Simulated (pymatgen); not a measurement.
# PbS: X-ray and neutron lines compared

PbS in the orthorhombic space group Cmcm, with a = 4.160 Å, b = 11.983 Å and c = 4.279 Å (computed by DFT). Both patterns were computed from this one structure by kinematic theory, for Co Kα radiation (1.7903 Å) and neutrons of 1.909 Å (nuclear scattering alone). The axis Q = 4π sin θ/λ doesn’t depend on the wavelength, so lines of the same planes stand at the same place.

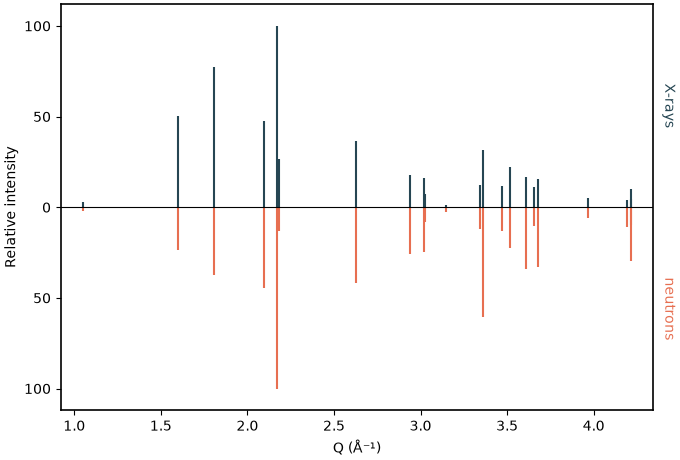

(111), at d = 2.894 Å, is the strongest line with both in the range shown. (151) goes from 32 % with X-rays to 61 % with neutrons. (021) goes from 78 % with X-rays to 37 % with neutrons. X-rays scatter from electrons, so Pb with 82 of them outweighs S with 16, and the atoms' scattering falls off towards high Q. Neutrons scatter from nuclei, without such a fall-off, and with scattering lengths that have nothing to do with the number of electrons: 9.4 fm for Pb and 2.8 fm for S. The X-ray pattern was computed with B factors of 1.2 to 2.0 Å², the neutron pattern with the atoms at rest. Both patterns are scaled to their strongest line in the range shown, and some weak lines are left out.

What the underlying runs cost (pymatgen, PbS), all on 1 thread of Arm Neoverse V1, shared host:

| run | wall time |
| --- | --- |
| X-ray powder pattern | 1.5 s |
| neutron powder pattern | 1.7 s |
